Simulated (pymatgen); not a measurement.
# Reading strain from powder lines: Mg₃BH₃O₆

Mg₃BH₃O₆, hexagonal, space group P6₃/m (No. 176), a = 8.924 Å and c = 3.116 Å. Kinematic patterns for Cu Kα radiation (1.5418 Å), computed for this cell and for copies with all axes scaled by +0.5 % and +1.0 %.

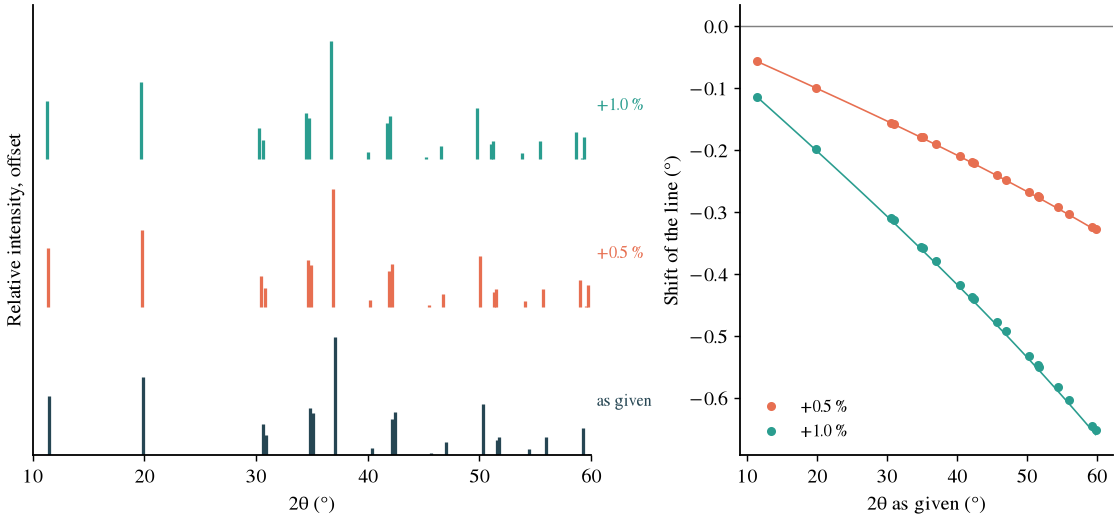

When every axis grows by 1.0 %, (100) at 11.45° moves by −0.11° and (500) at 59.84° by −0.65°. Differentiating Bragg's law gives Δ(2θ) = −2 tan θ · Δd/d (the curves on the right), so the same strain shifts lines at high angles most. That's why lattice constants are best taken from them.

Measured cost of the runs behind these results (pymatgen, X-ray powder pattern, Mg3BH3O6): 3 runs, 1.2 s each, on 1 thread of Arm Neoverse V2, shared host.
